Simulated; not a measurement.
# K₃MoF₆: density of states by spin

K₃MoF₆, cubic, space group Fm3̄m (No. 225), a = 8.993 Å. An r²SCAN calculation by the program (a plane-wave cutoff of 500 eV and 6 × 6 × 6 k-points); the density of states was taken on 8 × 8 × 8 k-points. Moments: Mo 1.7 μB, on a single atom of the cell; whether another order lies lower isn't shown here.

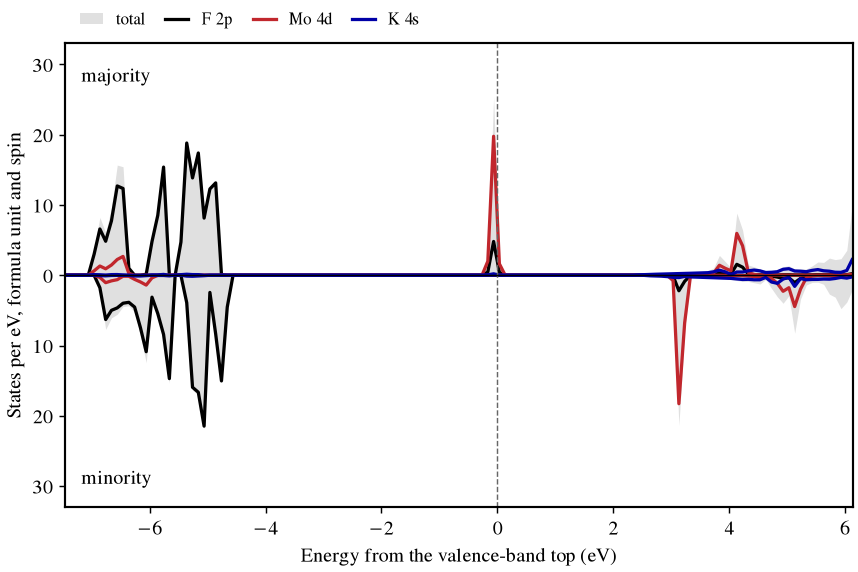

The net spin moment, the surplus of filled majority states, is 3.00 μB per formula unit. The gap is 2.3 eV wide, both spins counted. Averaged over filled and empty states, the Mo 4d states of the two spins are centred at −0.7 and 1.7 eV, an exchange splitting of 2.4 eV.

r²SCAN as a rule gives too small a gap. The structure is taken as given: this run doesn't tell whether it is the form that the compound takes at room conditions.

Measured cost: 88 s on 4 threads of AMD EPYC 7R13 (Zen 3), shared host (SCF, states at listed k-points, bands and DOS, r2SCAN, spin-polarised, K3MoF6, 10 atoms, k-mesh 6×6×6, cutoff 500 eV, dense mesh 8×8×8).
